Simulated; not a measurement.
# Li3Pb: structure types compared

3 trial structures of Li3Pb are relaxed, then compared.

Program: an electronic-structure code. Level of theory: DFT PBE, scalar-relativistic, plane waves, PAW. These are calculated values, not measurements.

## 1. The starting structure

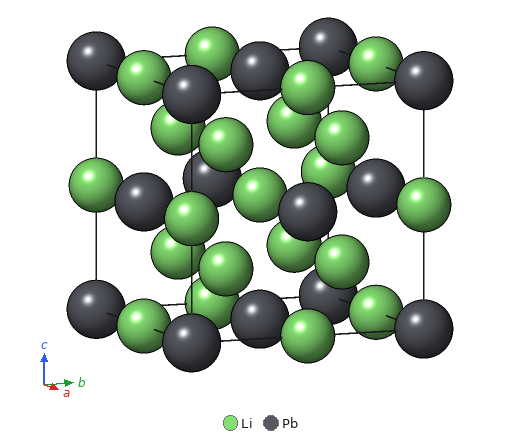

Start, viewed slightly off an axis; lithium green, lead dark grey. Atoms on the faces are drawn again on the opposite ones. The cell drawn here is the conventional one.

Coordinates:

```cif
data_structure
_symmetry_space_group_name_H-M 'Fm-3m'
_symmetry_Int_Tables_number 225
_cell_length_a 6.6870
_cell_length_b 6.6870
_cell_length_c 6.6870
_cell_angle_alpha 90.000
_cell_angle_beta 90.000
_cell_angle_gamma 90.000
_cell_volume 299.02
loop_
_atom_site_label
_atom_site_type_symbol
_atom_site_symmetry_multiplicity
_atom_site_Wyckoff_symbol
_atom_site_fract_x
_atom_site_fract_y
_atom_site_fract_z
_atom_site_occupancy
Li1 Li 4 b 0.50000 0.00000 0.00000 1
Li2 Li 8 c 0.25000 0.75000 0.75000 1
Pb1 Pb 4 a 0.00000 0.00000 0.00000 1
```

This is candidate A: structure reported for this formula (Fm-3m, No. 225).

## 2. Probe: one point at the start (candidate A)

Contents of input.yaml:

```yaml
crystal:
  lattice:
    - [0.0, 3.3435, 3.3435]
    - [3.3435, 0.0, 3.3435]
    - [3.3435, 3.3435, 0.0]
  atoms:
    - { symbol: Li, position: [0.5, 0.5, 0.5] }
    - { symbol: Li, position: [0.25, 0.25, 0.25] }
    - { symbol: Li, position: [0.75, 0.75, 0.75] }
    - { symbol: Pb, position: [0.0, 0.0, 0.0] }
basis:
  ecutwfc: 420
kpoints:
  mp_grid: { grid: [6, 6, 6] }
hamiltonian:
  xc: pbe
scf:
  occupations: { method: gaussian, width: 0.1 }
  lower_state_search: "off"
output:
  forces: true
  stress: true
  eigenvalues: true
```

Launch:

```sh
$ dft run input.yaml --threads 1 --pin off --max-ram 2560MiB --backend cpu --events-out ev --progress --plain --runs-dir out
```

Standard output, shortened:

```text
Warning: RAYON_NUM_THREADS=1 ignored (pool sized by the plan → 1); use --threads N
[...]
Pseudopotentials: kind: paw
Pseudopotential: Li, paw, valence charge 3, recommended cutoff 420 eV (normal), Li.paw
Pseudopotential: Pb, paw, valence charge 14, recommended cutoff 420 eV (normal), Pb.paw
Functional definition: PBE
[...]
Crystal: 4 atoms, lattice volume = 74.754 Å³
Basis set: ecut = 420 eV, 1459 PW (Γ), exchange–correlation on 64×64×64 points (8 copies of the dense FFT grid, shifted against one another)
Bands: 16, of which v1, the nominal top of the filled ones, is band 12 counted from 1 (11 counted from 0)
Symmetry: 48 space group operations
Space group: Fm-3m (ITA 225), of the structure as read, at distance tolerance 4.2e-5 Å
[...]
E sigma→0 (E₀):  -12521.790096 eV
Entropy (-TS):   -0.008522 eV (-2.131 meV/atom)
Fermi energy:    5.275283 eV
[...]
--- Forces (eV/Å), atoms counted from 1 ---
  atom   1  Li     0.00000000    -0.00000000    -0.00000000
  atom   2  Li     0.00000000    -0.00000000    -0.00000000
  atom   3  Li     0.00000000    -0.00000000     0.00000000
  atom   4  Pb    -0.00000000     0.00000000    -0.00000000
[...]
--- Stress (GPa, compression-positive) ---
        0.181984       0.000000       0.000000
       -0.000000       0.181984       0.000000
        0.000000      -0.000000       0.181984
  P = ⅓ Tr σ = 0.1820 GPa (1.820 kbar)
--- Band table (eV; the first three rows and the last of 16) ---
  k-point 0: bands = ["-41.0844", "-40.6178", "-40.6113", "-10.8644", "-10.8644", "-10.8644", "-10.8257", "-10.8257", "-3.4251", "6.6877", "6.6877", "6.6877", "7.7182", "8.8858", "8.8858", "8.8858"]
[...]
```

Run time: 3.4 s. Hardware: 1 thread of Arm Neoverse V1, shared host; peak memory 0.31 GiB.

From the probe: pressure 0.2 GPa, largest force 0.00 eV/Å, gap on this mesh none (metal). The gap decides the next run's mesh: 12×12×12 points.

## 3. The relaxation (candidate A)

input.yaml: that of step 2 with these lines changed.

```diff
@@ -13,3 +13,3 @@
 kpoints:
-  mp_grid: { grid: [6, 6, 6] }
+  mp_grid: { grid: [12, 12, 12] }
 hamiltonian:
@@ -18,3 +18,2 @@
   occupations: { method: gaussian, width: 0.1 }
-  lower_state_search: "off"
 output:
@@ -23 +22,6 @@
   eigenvalues: true
+relax:
+  adjacent_minimum: "off"
+  f_tol: 0.01
+  max_steps: 80
+  cell: { stress_tol: 0.05 }
```

Launch:

```sh
$ dft run input.yaml --threads 1 --pin off --max-ram 2560MiB --backend cpu --events-out ev --progress --plain --runs-dir out
```

Standard output, shortened:

```text
Warning: RAYON_NUM_THREADS=1 ignored (pool sized by the plan → 1); use --threads N
[...]
[... 4 set-up lines as earlier in the session ...]
[...]
Crystal: 4 atoms, lattice volume = 74.754 Å³
[...]
  cell:  # Å, volume = 75.2466 Å³
    - [2.8661467685037693e-35, 3.3508285161357643, 3.3508285161357643]
    - [3.3508285161357643, 5.135179626902586e-35, 3.3508285161357643]
    - [3.3508285161357643, 3.3508285161357643, 1.3136506022308944e-35]
  atoms:
    - { symbol: Li, position: [0.5, 0.5, 0.5] }
    - { symbol: Li, position: [0.25, 0.25, 0.25] }
    - { symbol: Li, position: [0.75, 0.75, 0.75] }
    - { symbol: Pb, position: [-1.2450478025159248e-35, 2.475095029097922e-35, 2.0850800548158256e-35] }
```

Run time: 19 s. Hardware: 1 thread of Arm Neoverse V1, shared host; peak memory 0.38 GiB.

Step by step:

| step | energy from step 1 (eV/cell) | largest force component (eV/Å) | pressure (GPa) | volume (Å³) |
| --- | --- | --- | --- | --- |
| 1 | 0.0000 | 0.0000 | 0.16 | 74.75 |
| 2 | -0.0002 | 0.0000 | -0.01 | 75.25 |
| 3 | -0.0002 | 0.0000 | -0.01 | 75.25 |

Step 1 is the start. Step 3 repeats the geometry before it on a plane-wave basis chosen anew for that cell, so its energy need not be comparable with the rows above.

Lengths and angles in the start's conventional setting:

|  | before | after | change |
| --- | --- | --- | --- |
| a (Å) | 6.687 | 6.702 | +0.2 % |
| b (Å) | 6.687 | 6.702 | +0.2 % |
| c (Å) | 6.687 | 6.702 | +0.2 % |
| volume (Å³/atom) | 18.69 | 18.81 | +0.7 % |
| shortest distance (Å) | 2.896 | 2.902 | +0.2 % |
| space group (0.01 Å) | Fm-3m | Fm-3m | same |

Forces and stress were held to the start's 48 operations: a distortion of lower symmetry was not tested.

## 4. Candidate B: structure listed in a database for this formula (I4/mmm, No. 139)

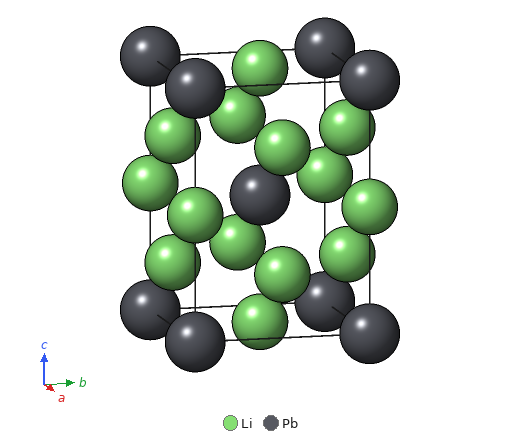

The start of candidate B, seen slightly off an axis (lithium green, lead dark grey); 1×1×1 cells, with atoms on the faces drawn twice.

```
Li Pb
1.0
    -2.33574    2.33574    3.34429
     2.33574   -2.33574    3.34429
     2.33574    2.33574   -3.34429
Li Pb
3 1
Direct
  0.75000 0.25000 0.50000
  0.25000 0.75000 0.50000
  0.50000 0.50000 0.00000
  0.00000 0.00000 0.00000
```

## 5. Quick check of gap, pressure and forces (candidate B)

Contents of input.yaml:

```yaml
crystal:
  lattice:
    - [-2.33574273, 2.33574273, 3.34429219]
    - [2.33574273, -2.33574273, 3.34429219]
    - [2.33574273, 2.33574273, -3.34429219]
  atoms:
    - { symbol: Li, position: [0.75, 0.25, 0.5] }
    - { symbol: Li, position: [0.25, 0.75, 0.5] }
    - { symbol: Li, position: [0.5, 0.5, 0.0] }
    - { symbol: Pb, position: [0.0, 0.0, 0.0] }
basis:
  ecutwfc: 420
kpoints:
  mp_grid: { grid: [6, 6, 6] }
hamiltonian:
  xc: pbe
scf:
  occupations: { method: gaussian, width: 0.1 }
  lower_state_search: "off"
output:
  forces: true
  stress: true
  eigenvalues: true
```

Launch:

```sh
$ dft run input.yaml --threads 1 --pin off --max-ram 2560MiB --backend cpu --events-out ev --progress --plain --runs-dir out
```

Standard output, shortened:

```text
Warning: RAYON_NUM_THREADS=1 ignored (pool sized by the plan → 1); use --threads N
[...]
[... 4 set-up lines as earlier in the session ...]
[...]
Crystal: 4 atoms, lattice volume = 72.982 Å³
[...]
  atom   4  Pb     0.00000000     0.00000000    -0.00000000
[...]
--- Stress (GPa, compression-positive) ---
        0.900470       0.000000       0.000000
        0.000000       0.900470       0.000000
        0.000000       0.000000       0.693630
  P = ⅓ Tr σ = 0.8315 GPa (8.315 kbar)
--- Band table (eV; the first three rows and the last of 30) ---
  k-point 0: bands = ["-40.8480", "-40.3851", "-40.3779", "-10.6782", "-10.6777", "-10.6777", "-10.6372", "-10.6363", "-3.2951", "6.9053", "6.9053", "6.9324", "8.0803", "9.1088", "9.1088", "9.1443"]
[...]
```

It took 3.7 s on 1 thread of Arm Neoverse V1, shared host; peak memory 0.33 GiB.

The probe gives pressure 0.8 GPa, largest force 0.00 eV/Å, gap on this mesh none (metal). The gap decides the next run's mesh: 14×14×14 points.

(Continued in part 2 of 4.)
